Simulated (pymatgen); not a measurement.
# X-ray and neutron powder patterns of KMgH₃

KMgH₃, cubic, space group Pm3̄m (No. 221), with a = 4.025 Å. The two patterns below are simulations from the same structure, for Fe Kα radiation (1.9373 Å) and neutrons of 1.622 Å (without magnetic scattering). The axis d doesn’t depend on the wavelength, so lines of the same planes stand at the same place.

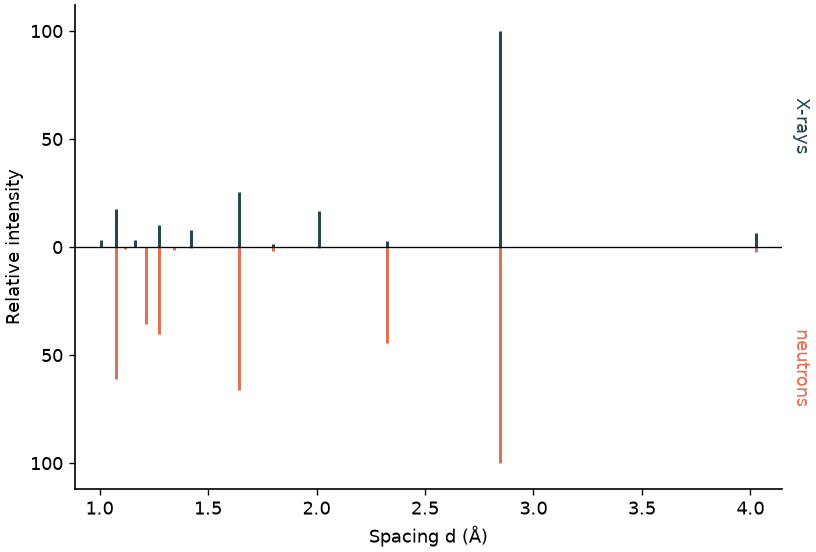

(110), at d = 2.846 Å, is the strongest line with both in the range shown. (321) goes from 17 % with X-rays to 61 % with neutrons. X-rays scatter from electrons, so K with 19 of them outweighs H with 1, and the atoms' scattering falls off towards small d. Neutrons scatter from nuclei, without such a fall-off, and with scattering lengths that have nothing to do with the number of electrons: 3.7 fm for K, 5.4 fm for Mg and −3.7 fm for H. The negative sign of H means a phase opposite to that of the other nuclei. The X-ray pattern was computed with B factors of 1.9 to 2.4 Å², the neutron pattern with B factors of 0.7 to 1.0 Å². Both patterns are scaled to their strongest line in the range shown; lines under about 1 % are missing.

Measured cost of the runs behind these results (pymatgen, KMgH3), all on 1 thread of Arm Neoverse V2, shared host:

| run | wall time |
| --- | --- |
| X-ray powder pattern | 1.3 s |
| neutron powder pattern | 1.2 s |
